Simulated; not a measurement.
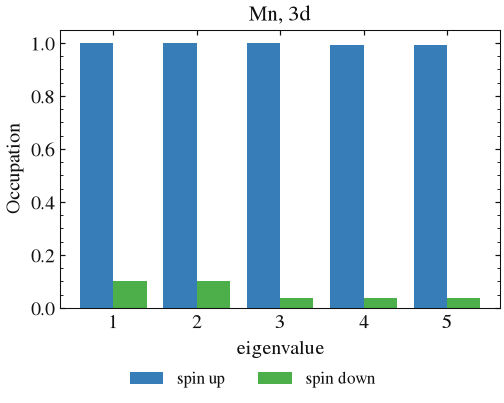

Eigenvalues of the local occupation matrix of the d shell (Löwdin-orthogonalised atomic projectors).

System: MnO, space group Fm-3m (No. 225), 2 atoms in the cell, MnO type.

DFT PBE+U, scalar-relativistic, plane waves, PAW, Ueff = 1.9 eV on Mn d, spin-polarised, 12×12×12 k mesh, 420 eV cutoff.

Question: How many states of the shell are filled, counting eigenvalues over 0.6?

Answer: Counting eigenvalues over 0.6 as filled, Mn has 5 filled d states (d⁵), 5 up and 0 down, high spin; the eigenvalues sum to 5.3. The small eigenvalues come from mixing with neighbours' orbitals.

The cell is at 7 GPa in this functional. Open shells can settle in several states, and this one need not be the lowest.

Run time: the PBE+U single point behind this (2 atoms in its input) took 0.66 s on 4 threads of AMD EPYC 9R45 (Zen 5), with a peak memory of 0.38 GiB. The host was shared, and the program was a development build.
